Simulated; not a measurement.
# Geometry relaxation of Pt (part 1 of 3)

- system: Pt (interface cell, 24 atoms in the cell)
- method: DFT PBEsol, scalar-relativistic, plane waves, PAW, no spin polarisation

The structure derives from an entry of the Crystallography Open Database. It belongs to a series of runs on one base structure; here: symmetric tilt boundary Sigma 3 (2 1 1), mirror between planes, shift [0, 0.5].

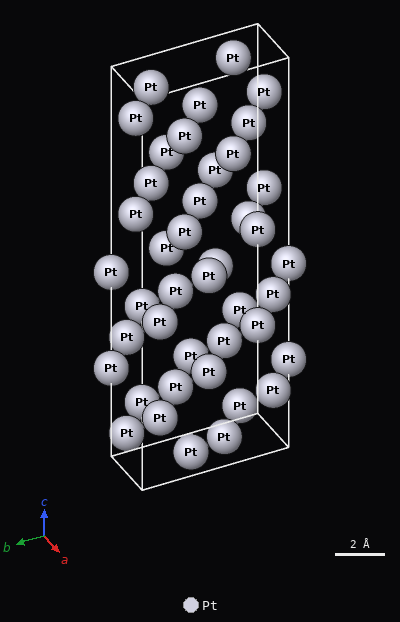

Figure 1. The starting structure (spheres-only view of the cell of the calculation, seen at an oblique angle). An atom can appear more than once, as a periodic image.

Input file
```yaml
crystal:
  lattice:
    - [2.7705009761, 0.0, 0.0]
    - [0.0, 6.7863137232, 0.0]
    - [0.0, 0.0, 19.4945938118]
  atoms:
    - { symbol: Pt, position: [0.0, 0.3333333333, 0.1435480959] }
    - { symbol: Pt, position: [0.0, 0.6666666667, 0.0614971694] }
    - { symbol: Pt, position: [0.5, 0.0, 0.1025226327] }
    - { symbol: Pt, position: [0.5, 0.3333333333, 0.0204717062] }
    - { symbol: Pt, position: [0.5, 0.6666666667, 0.1845735592] }
    - { symbol: Pt, position: [0.0, 1.0, 0.2255990225] }
    - { symbol: Pt, position: [0.0, 0.3333333333, 0.3897008755] }
    - { symbol: Pt, position: [0.0, 0.6666666667, 0.307649949] }
    - { symbol: Pt, position: [0.5, 0.0, 0.3486754122] }
    - { symbol: Pt, position: [0.5, 0.3333333333, 0.2666244857] }
    - { symbol: Pt, position: [0.5, 0.6666666667, 0.4307263387] }
    - { symbol: Pt, position: [0.0, 1.0, 0.471751802] }
    - { symbol: Pt, position: [0.0, 0.8333333333, 0.8487574632] }
    - { symbol: Pt, position: [0.0, 0.1666666667, 0.9308083897] }
    - { symbol: Pt, position: [0.5, 0.5, 0.8897829264] }
    - { symbol: Pt, position: [0.5, 0.8333333333, 0.9718338529] }
    - { symbol: Pt, position: [0.5, 0.1666666667, 0.8077319999] }
    - { symbol: Pt, position: [0.0, 0.5, 0.7667065366] }
    - { symbol: Pt, position: [0.0, 0.8333333333, 0.6026046836] }
    - { symbol: Pt, position: [0.0, 0.1666666667, 0.6846556101] }
    - { symbol: Pt, position: [0.5, 0.5, 0.6436301469] }
    - { symbol: Pt, position: [0.5, 0.8333333333, 0.7256810734] }
    - { symbol: Pt, position: [0.5, 0.1666666667, 0.5615792204] }
    - { symbol: Pt, position: [0.0, 0.5, 0.5205537571] }
basis:
  ecutwfc: 420
kpoints:
  mp_grid: { grid: [12, 6, 2] }
hamiltonian:
  xc: pbesol
scf:
  occupations: { method: gaussian, width: 0.1 }
output:
  forces: true
  stress: true
  eigenvalues: true
  populations: true
  write_density: true
  write_potential: true
  elf: true
  volumetric_format: npy
relax:
  adjacent_minimum: "off"
  f_tol: 0.02
  max_steps: 60
  cell: { fix: [a, b, alpha, beta, gamma], stress_tol: 0.1 }
```

Hardware: 4 threads of Intel Xeon @ 2.50GHz (Skylake/Cascade Lake), 189 GiB of memory available, shared host.

Launch command:
```bash
dft run input.yaml --threads 4 --pin off --max-ram 11264MiB --backend cpu --events-out ev --progress --plain --runs-dir out
```

Log
```
Engine: dft, x86_64-unknown-linux-gnu
Pseudopotentials: kind: paw
Pseudopotential: Pt, paw, valence charge 18, recommended cutoff 420 eV (normal), Pt.paw
Functional definition: PBEsol
  exchange = pbesol_x
  correlation = pbesol_c
Crystal: 24 atoms, lattice volume = 366.527 Å³
Basis set: ecut = 420 eV, 7199 PW (Γ), exchange–correlation on 40×96×270 points (8 copies of the dense FFT grid, shifted against one another)
Bands: 260, of which v1, the nominal top of the filled ones, is band 216 counted from 1 (215 counted from 0)
Symmetry: 4 space group operations
Space group: Pmc21 (ITA 26), of the structure as read, at distance tolerance 7.2e-5 Å
k-points: 56 of 144 (time reversal used)
Non-local potential: Pt, projectors of the file, l = 0: 3, l = 1: 2, l = 2: 2, l = 3: 1
PAW form: soft (Blöchl's): semilocal exchange-correlation on the pseudo side does not see the compensation charge
PAW frozen core: Pt, regenerated for the run's functional, and the local potential with it (the file was generated under x = pbe(κ = 0.804, μ = 0.2195149727645171), c = pbe(β = 0.06672455060314922))
PAW one-centre angular grid: Pt, 590 points (default); XC on 64 Gauss nodes
Initial density: superposition of atomic densities (neutral atoms: chi_scale 0, normalization atom), corrected by the library's trained network
Initial wavefunctions: pseudopotential atomic-orbital guess
Functional: x = pbesol(κ = 0.804, μ = 0.12345679012345678), c = pbesol(β = 0.046)
SCF iter   1: F=—  HF=-297209.500651 eV  |F-HF|=—  |Δ(HF+E_count)|=         —  Δρ=9.65e-3  dr2=5.85e-1  ethr=1.77e-3  ⟨swp⟩=5.0  Hψ=47483  notcnv=0  defer=1039
preconditioner: auto → Kerker (q_TF=auto, 2.804 Å⁻¹)  [metal: Δε(μ)=0.000 eV  Ē_g=8.721 eV  σ=0.100 eV  W_gap=0.00  n_scr=140 (ndim 8)  ℏωp=30.0 eV  f_vac=0.000  D(μ)=38.38/eV (n_scr^D=480)]
SCF iter   2: F=—  HF=-297209.468544 eV  |F-HF|=—  |Δ(HF+E_count)|=   3.21e-2  Δρ=4.89e-3  dr2=1.69e-1  ethr=1.35e-4  ⟨swp⟩=1.0  Hψ=16746  notcnv=0  defer=1067
SCF iter   3: F=—  HF=-297209.454878 eV  |F-HF|=—  |Δ(HF+E_count)|=   1.37e-2  Δρ=6.97e-4  dr2=6.61e-3  ethr=3.92e-5  ⟨swp⟩=2.4  Hψ=19086  notcnv=0  defer=1067
SCF iter   4: F=—  HF=-297209.454569 eV  |F-HF|=—  |Δ(HF+E_count)|=   3.09e-4  Δρ=1.44e-4  dr2=5.88e-4  ethr=1.53e-6  ⟨swp⟩=1.0  Hψ=12857  notcnv=0  defer=1067
SCF iter   5: F=—  HF=-297209.454543 eV  |F-HF|=—  |Δ(HF+E_count)|=   2.62e-5  Δρ=5.07e-5  dr2=5.53e-5  ethr=1.36e-7  ⟨swp⟩=1.0  Hψ=12860  notcnv=0  defer=1067
SCF iter   6: F=—  HF=-297209.454188 eV  |F-HF|=—  |Δ(HF+E_count)|=   3.55e-4  Δρ=1.11e-5  dr2=8.10e-7  ethr=1.28e-8  ⟨swp⟩=1.1  Hψ=13167  notcnv=0  defer=1067
SCF iter   7: F=—  HF=-297209.454188 eV  |F-HF|=—  |Δ(HF+E_count)|=   3.63e-8  Δρ=3.10e-6  dr2=1.04e-7  ethr=2.31e-11  ⟨swp⟩=12.8  Hψ=94131  notcnv=0
SCF iter   8: F=-297209.454188 eV  HF=-297209.454188 eV  |F-HF|=4.77e-9  |Δ(HF+E_count)|=   6.46e-9  Δρ=1.10e-6  dr2=7.58e-9  ethr=2.31e-11  ⟨swp⟩=6.6  Hψ=70754  notcnv=0
SCF 1 converged in 8 iterations: F = -297209.454188 eV  dr2 = 7.58e-9
  greatest PAW one-centre occupation: 1.000 electrons in one spin orbital (limit 2), on the Pt atom at site 13 (counted from 0), in its partial waves of l = 0
relax step   1: F+E_penalty+E_count = -297209.45418786 eV  Δ(F+E_penalty+E_count) = +0.000e0 eV  max|allowed force component| = 1.864e0 eV/Å  Δτ_max = 0.0000 Å  P = +2.637 GPa  Ω = 366.527 Å³  fix = [a, b, alpha, beta, gamma]  reactions: a +1.878, b -0.283 GPa  (8 SCF iters, dr2 threshold 1.00e-7 eV, accepted)
Crystal: 24 atoms, lattice volume = 373.269 Å³
Basis set: ecut = 420 eV, 7353 PW (Γ), exchange–correlation on 40×96×270 points (8 copies of the dense FFT grid, shifted against one another)
Initial density: handed on by an earlier stage of this run
Initial wavefunctions: those handed on with the density
iter 1 solved again at ethr=1.46e-4 eV; its pass at ethr=3.10e-3 eV (dr2=6.31e-1 eV) is discarded
SCF iter   1: F=—  HF=-297210.283437 eV  |F-HF|=—  |Δ(HF+E_count)|=         —  Δρ=1.58e-2  dr2=6.40e-1  ethr=1.46e-4  ⟨swp⟩=2.0  Hψ=60397  notcnv=0
preconditioner: auto → Kerker (q_TF=auto, 2.796 Å⁻¹)  [metal: Δε(μ)=0.002 eV  Ē_g=8.528 eV  σ=0.100 eV  W_gap=0.01  n_scr=136 (ndim 8)  ℏωp=29.8 eV  f_vac=0.000  D(μ)=43.71/eV (n_scr^D=584)]
SCF iter   2: F=—  HF=-297210.232752 eV  |F-HF|=—  |Δ(HF+E_count)|=   5.07e-2  Δρ=8.33e-3  dr2=2.08e-1  ethr=1.46e-4  ⟨swp⟩=1.0  Hψ=14560  notcnv=0
SCF iter   3: F=—  HF=-297210.210873 eV  |F-HF|=—  |Δ(HF+E_count)|=   2.19e-2  Δρ=7.00e-4  dr2=8.48e-3  ethr=4.81e-5  ⟨swp⟩=1.0  Hψ=14560  notcnv=0
SCF iter   4: F=—  HF=-297210.210566 eV  |F-HF|=—  |Δ(HF+E_count)|=   3.06e-4  Δρ=2.11e-4  dr2=1.05e-3  ethr=1.96e-6  ⟨swp⟩=1.0  Hψ=14561  notcnv=0
SCF iter   5: F=—  HF=-297210.210167 eV  |F-HF|=—  |Δ(HF+E_count)|=   3.99e-4  Δρ=5.95e-5  dr2=8.87e-5  ethr=2.43e-7  ⟨swp⟩=1.0  Hψ=14560  notcnv=0
SCF iter   6: F=-297210.210162 eV  HF=-297210.210163 eV  |F-HF|=1.33e-6  |Δ(HF+E_count)|=   4.04e-6  Δρ=1.67e-5  dr2=1.87e-6  ethr=5.56e-10  ⟨swp⟩=8.6  Hψ=97307  notcnv=0
SCF 2 converged in 6 iterations: F = -297210.210162 eV  dr2 = 1.87e-6
[... from here on the iterations of each SCF are left out, up to the last one ...]
relax step   2: F+E_penalty+E_count = -297210.21016186 eV  Δ(F+E_penalty+E_count) = -7.560e-1 eV  max|allowed force component| = 3.197e-1 eV/Å  Δτ_max = 0.1105 Å  P = -3.613 GPa  Ω = 373.269 Å³  energy of the carried Pulay correction = -2.710e-3 eV  fix = [a, b, alpha, beta, gamma]  reactions: a -4.136, b -4.122 GPa  (6 SCF iters, dr2 threshold 2.40e-6 eV, accepted)
Crystal: 24 atoms, lattice volume = 370.525 Å³
Basis set: ecut = 420 eV, 7295 PW (Γ), exchange–correlation on 40×96×270 points (8 copies of the dense FFT grid, shifted against one another)
preconditioner: auto → Kerker (q_TF=auto, 2.799 Å⁻¹)  [metal: Δε(μ)=0.001 eV  Ē_g=8.591 eV  σ=0.100 eV  W_gap=0.01  n_scr=140 (ndim 8)  ℏωp=29.9 eV  f_vac=0.000  D(μ)=42.43/eV (n_scr^D=560)]
SCF 3 converged in 6 iterations: F = -297210.269749 eV  dr2 = 4.64e-7
relax step   3: F+E_penalty+E_count = -297210.26974904 eV  Δ(F+E_penalty+E_count) = -5.959e-2 eV  max|allowed force component| = 4.308e-2 eV/Å  Δτ_max = 0.0514 Å  P = -1.852 GPa  Ω = 370.525 Å³  energy of the carried Pulay correction = -1.613e-3 eV  fix = [a, b, alpha, beta, gamma]  reactions: a -2.697, b -2.563 GPa  (6 SCF iters, dr2 threshold 2.40e-6 eV, accepted)
Crystal: 24 atoms, lattice volume = 369.978 Å³
Basis set: ecut = 420 eV, 7267 PW (Γ), exchange–correlation on 40×96×270 points (8 copies of the dense FFT grid, shifted against one another)
preconditioner: auto → Kerker (q_TF=auto, 2.800 Å⁻¹)  [metal: Δε(μ)=0.002 eV  Ē_g=8.605 eV  σ=0.100 eV  W_gap=0.01  n_scr=140 (ndim 8)  ℏωp=29.9 eV  f_vac=0.000  D(μ)=42.34/eV (n_scr^D=560)]
SCF 4 converged in 6 iterations: F = -297210.273810 eV  dr2 = 6.13e-8
relax step   4: F+E_penalty+E_count = -297210.27380997 eV  Δ(F+E_penalty+E_count) = -4.061e-3 eV  max|allowed force component| = 1.459e-2 eV/Å  Δτ_max = 0.0230 Å  P = -1.516 GPa  Ω = 369.978 Å³  energy of the carried Pulay correction = -1.393e-3 eV  fix = [a, b, alpha, beta, gamma]  reactions: a -2.473, b -2.185 GPa  (6 SCF iters, dr2 threshold 2.18e-7 eV, accepted)
Crystal: 24 atoms, lattice volume = 370.109 Å³
preconditioner: auto → Kerker (q_TF=auto, 2.800 Å⁻¹)  [metal: Δε(μ)=0.000 eV  Ē_g=8.595 eV  σ=0.100 eV  W_gap=0.00  n_scr=140 (ndim 8)  ℏωp=29.9 eV  f_vac=0.000  D(μ)=42.42/eV (n_scr^D=560)]
SCF 5 converged in 6 iterations: F = -297210.273990 eV  dr2 = 8.86e-10
relax step   5: F+E_penalty+E_count = -297210.27398961 eV  Δ(F+E_penalty+E_count) = -1.796e-4 eV  max|allowed force component| = 1.829e-3 eV/Å  Δτ_max = 0.0022 Å  P = -1.606 GPa  Ω = 370.109 Å³  energy of the carried Pulay correction = -1.446e-3 eV  fix = [a, b, alpha, beta, gamma]  reactions: a -2.546, b -2.271 GPa  (6 SCF iters, accepted)
Initial wavefunctions: pseudopotential atomic-orbital guess (no wavefunctions were taken with the density)
iter 1 solved again at ethr=5.28e-8 eV; its pass at ethr=3.10e-3 eV (dr2=2.28e-4 eV) is discarded
SCF iter   1: F=—  HF=-297210.275654 eV  |F-HF|=—  |Δ(HF+E_count)|=         —  Δρ=8.19e-5  dr2=9.02e-7  ethr=5.28e-8  ⟨swp⟩=4.0  Hψ=84650  notcnv=0
preconditioner: auto → Kerker (q_TF=auto, 2.800 Å⁻¹)  [metal: Δε(μ)=0.001 eV  Ē_g=8.595 eV  σ=0.100 eV  W_gap=0.00  n_scr=140 (ndim 8)  ℏωp=29.9 eV  f_vac=0.000  D(μ)=42.42/eV (n_scr^D=560)]
SCF iter   2: F=—  HF=-297210.275304 eV  |F-HF|=—  |Δ(HF+E_count)|=   3.51e-4  Δρ=4.17e-5  dr2=2.27e-7  ethr=2.09e-10  ⟨swp⟩=2.6  Hψ=26224  notcnv=0
SCF iter   3: F=—  HF=-297210.275307 eV  |F-HF|=—  |Δ(HF+E_count)|=   3.51e-6  Δρ=1.33e-6  dr2=1.98e-9  ethr=5.26e-11  ⟨swp⟩=3.0  Hψ=26775  notcnv=0
iter 4 did not close the SCF: its close was put off for the readings that it lacked (scf_convergence_deferred on its scf_iter line)
SCF iter   4: F=-297210.275307 eV  HF=-297210.275307 eV  |F-HF|=5.82e-11  |Δ(HF+E_count)|=   1.51e-9  Δρ=2.29e-7  dr2=5.64e-11  ethr=1.00e-12  ⟨swp⟩=1.9  Hψ=20311  notcnv=0
iter 5 did not close the SCF: its close was put off for the readings that it lacked (scf_convergence_deferred on its scf_iter line)
SCF iter   5: F=-297210.275307 eV  HF=-297210.275307 eV  |F-HF|=5.82e-11  |Δ(HF+E_count)|=  5.82e-11  Δρ=3.68e-8  dr2=5.76e-12  ethr=1.00e-12  ⟨swp⟩=1.0  Hψ=14560  notcnv=0
iter 6 did not close the SCF: its close was put off for the readings that it lacked (scf_convergence_deferred on its scf_iter line)
SCF iter   6: F=-297210.275307 eV  HF=-297210.275307 eV  |F-HF|=5.82e-11  |Δ(HF+E_count)|=    0.00e0  Δρ=6.69e-9  dr2=8.36e-13  ethr=1.00e-12  ⟨swp⟩=1.0  Hψ=14560  notcnv=0
iter 7 did not close the SCF: its close was put off for the readings that it lacked (scf_convergence_deferred on its scf_iter line)
SCF iter   7: F=-297210.275307 eV  HF=-297210.275307 eV  |F-HF|=5.82e-11  |Δ(HF+E_count)|=  5.82e-11  Δρ=2.14e-9  dr2=4.47e-14  ethr=1.00e-12  ⟨swp⟩=1.0  Hψ=14560  notcnv=0
SCF iter   8: F=-297210.275307 eV  HF=-297210.275307 eV  |F-HF|=5.82e-11  |Δ(HF+E_count)|=  5.82e-11  Δρ=5.51e-10  dr2=4.24e-15  ethr=1.00e-12  ⟨swp⟩=2.1  Hψ=36168  notcnv=0
SCF 6 converged in 8 iterations: F = -297210.275307 eV  dr2 = 4.24e-15
relax step   6: F+E_penalty+E_count = -297210.27530703 eV  Δ(F+E_penalty+E_count) = -1.317e-3 eV  max|allowed force component| = 1.854e-3 eV/Å  Δτ_max = 0.0000 Å  P = -1.611 GPa  Ω = 370.109 Å³  fix = [a, b, alpha, beta, gamma]  reactions: a -2.550, b -2.274 GPa  stress off target by 8.01e-3 GPa on what of the cell is left free  SCF on the basis re-selected at this cell (its energy is not comparable with the rows above)  (8 SCF iters)
```

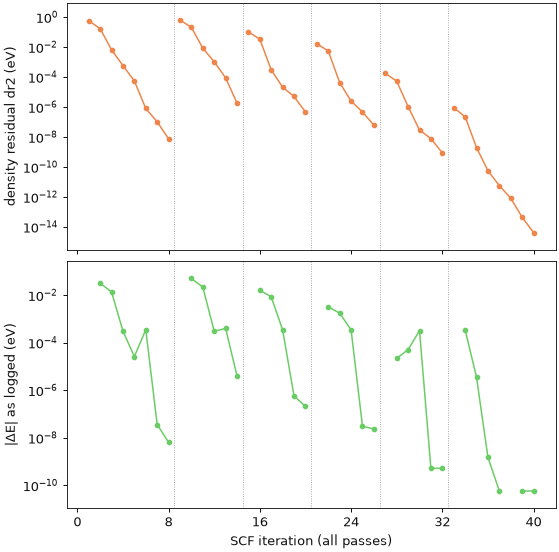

Figure 2. Convergence of the self-consistent field: density residual dr2 and size of the energy change against the SCF iteration. The dotted lines part the SCF passes of the relaxation: geometry steps, rejected trials and re-solves on a re-selected basis. The 6 passes take 6 to 8 iterations each, 40 in all.

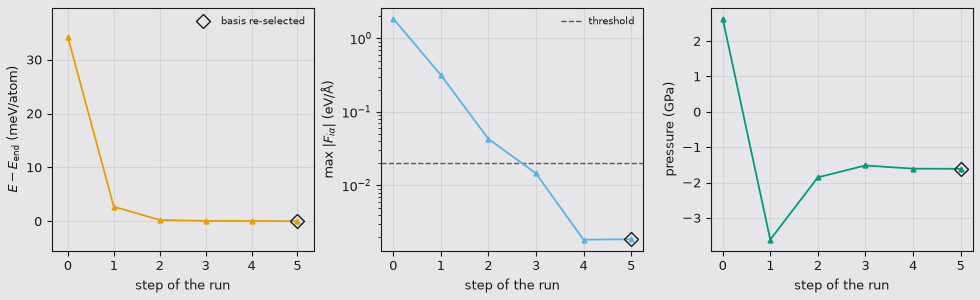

Figure 3. Progress of the relaxation, step by step (the first geometry is step 0 here and step 1 in the log).

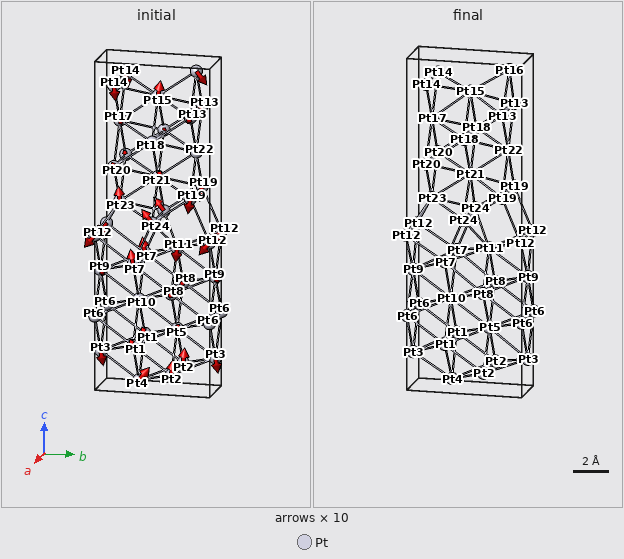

Figure 4. Before (left) and after (right) the relaxation, at one scale (ball-and-stick view of the cell of the calculation, seen slightly off an axis). The red arrows give the displacements (without the part carried along by the change of the cell), magnified 10 times. The largest moves relative to the cell, 0.10 Å, are those of Pt4, Pt12, Pt16 and Pt24. Cell: a stays at 2.771 Å, b stays at 6.786 Å, c 19.495 → 19.685 Å (+1.0 %). Volume +1.0 %. Among the contacts that change: Pt11–Pt24 2.503 → 2.663 Å, Pt15–Pt18 2.771 → 2.861 Å, Pt15–Pt17 2.771 → 2.855 Å, Pt13–Pt18 2.771 → 2.724 Å. After 4 geometry steps the energy has fallen by 34.2 meV per atom. The largest force component goes from 1.9 to 0.0019 eV/Å. The pressure goes from 2.64 to −1.61 GPa. A last SCF at the same geometry on a re-selected plane-wave basis shifts the energy by −0.1 meV per atom. (Atoms are counted from 1 in the order of the input.)

```
basis re-selected at this cell: Δ(F+E_penalty+E_count) = -1.317e-3 eV, ΔP = -0.005 GPa vs the last step (what re-selecting the basis moved, of the pressure what is left beyond the Pulay correction that the steps carried, after the strain that the cell walked since its last selection, with what the two solves' SCF thresholds leave and, on support functions, any second-order correction that the steps lacked; it is no measure of the basis error at this ecutwfc). This SCF's stress stands 8.01e-3 GPa from its target on what of the cell is left free (relax.cell.stress_tol is 1.00e-1 GPa) and its largest allowed force component is 1.85e-3 eV/Å (relax.f_tol is 2.00e-2 eV/Å): within both
SCF converged after 8 iterations
Free energy (F): -297210.275307 eV
Harris-Foulkes:  -297210.275307 eV  (|F-HF|=5.82e-11)
Internal energy: -297210.063210 eV  (E = F + TS)
E sigma→0 (E₀):  -297210.169259 eV
Entropy (-TS):   -0.212097 eV (-8.837 meV/atom)
Fermi energy:    22.580082 eV
--- Per-component energies (eV) ---
  E_band       = -3435.021519
  E_kinetic    = 15306.593778
  E_local      = -36532.494413  (includes V_loc(G=0)·N_el)
  E_nonlocal   = 4870.044169
  E_hartree    = 13581.018942
  E_xc         = -6247.635505
  E_vxc        = -7257.142085  (∫ρ·V_xc dr)
  E_paw        = -223591.522488  (= ΣΔE_a)
  E_vpaw       = -6984.065313  (= ΣTr[D̂ρ^β])
  E_aug_tail   = 0.004459  (compensation charges beyond the density's cutoff)
  E_ewald      = -64602.959702
  E_core_change = 6.887548  (= ΣΔE_core)
  E_smearing   = -0.212097  (= −TS)
  E_closure    = -0.000000  (closes the sum)
  Σ components = -297210.275307   (vs F -297210.275307, Δ=0.00e0)
--- Forces (eV/Å), atoms counted from 1 ---
  atom   1  Pt     0.00000000     0.00094657     0.00087843
  atom   2  Pt    -0.00000000     0.00009715     0.00017694
  atom   3  Pt     0.00000000    -0.00184505    -0.00056209
  atom   4  Pt    -0.00000000     0.00042581    -0.00037251
  atom   5  Pt    -0.00000000     0.00022332     0.00153329
  atom   6  Pt     0.00000000    -0.00099424     0.00058294
  atom   7  Pt     0.00000000     0.00185415     0.00055312
  atom   8  Pt     0.00000000    -0.00022907    -0.00149913
  atom   9  Pt    -0.00000000    -0.00094130    -0.00090042
  atom  10  Pt    -0.00000000     0.00099493    -0.00057924
  atom  11  Pt     0.00000000    -0.00012840    -0.00017270
  atom  12  Pt     0.00000000    -0.00040386     0.00036650
  atom  13  Pt     0.00000000     0.00094657    -0.00087843
  atom  14  Pt    -0.00000000     0.00009715    -0.00017694
  atom  15  Pt     0.00000000    -0.00184505     0.00056209
  atom  16  Pt    -0.00000000     0.00042581     0.00037251
  atom  17  Pt    -0.00000000     0.00022332    -0.00153329
  atom  18  Pt     0.00000000    -0.00099424    -0.00058294
  atom  19  Pt     0.00000000     0.00185415    -0.00055312
  atom  20  Pt     0.00000000    -0.00022907     0.00149913
  atom  21  Pt    -0.00000000    -0.00094130     0.00090042
  atom  22  Pt    -0.00000000     0.00099493     0.00057924
  atom  23  Pt     0.00000000    -0.00012840     0.00017270
  atom  24  Pt     0.00000000    -0.00040386    -0.00036650
  max |Σ_I F_I| component: 4.27e-10 eV/Å
```

Time and hardware: the PBEsol cell relaxation behind this (24 atoms in its input) took 30 min on 4 threads of Intel Xeon at 2.5 GHz (Skylake/Cascade Lake). The machine was shared, and the program was a development build.
